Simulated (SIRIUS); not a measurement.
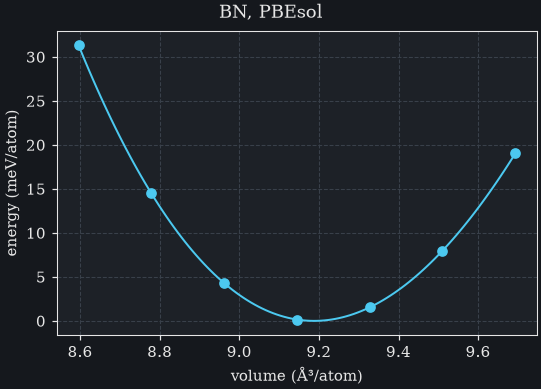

The figure shows the energy against volume for BN, space group R3m (No. 160).

The given structure:
```cif
data_structure
_symmetry_space_group_name_H-M 'P 1'
_symmetry_Int_Tables_number 1
_cell_length_a 3.6693
_cell_length_b 3.6693
_cell_length_c 3.6693
_cell_angle_alpha 39.872
_cell_angle_beta 39.872
_cell_angle_gamma 39.872
_cell_volume 18.29
loop_
_atom_site_label
_atom_site_type_symbol
_atom_site_fract_x
_atom_site_fract_y
_atom_site_fract_z
_atom_site_occupancy
N1 N 0.66724 0.66724 0.66724 1
B1 B 0.00033 0.00033 0.00033 1
```

How it was computed, with SIRIUS 7.12.0: plane-wave DFT, no spin polarisation; energies at scaled volumes of the given cell, shape and fractions fixed, counted from the fit's minimum, third-order Birch-Murnaghan fit. Level: PBEsol.

k mesh 12×12×12; occupations Fermi–Dirac; smearing width 0.05 eV; potentials dojo sr pbesol 0.4.1 standard; wave cutoff 1152 eV; density cutoff 4606 eV.

From this curve and the settings, what does the calculation give for the pressure at the same points?

The pressure falls from 17.83 GPa at volume 8.5960 Å³/atom to −11.58 GPa at 9.6933 Å³/atom, and changes sign near 9.19 Å³/atom.

```tsv
volume (Å³/atom)	pressure (GPa)
8.5960	17.83
8.7789	11.75
8.9618	6.19
9.1447	1.13
9.3276	-3.50
9.5104	-7.73
9.6933	-11.58
```

Note: shape and atomic fractions are frozen while scaling, which makes layered, chain and framework solids too stiff.

Time and hardware: the PBEsol equation of state behind this (2 atoms in its input) needed 4.9 min of wall time on one thread of AMD EPYC 9R45 (Zen 5). The host was shared, so the time is rough.
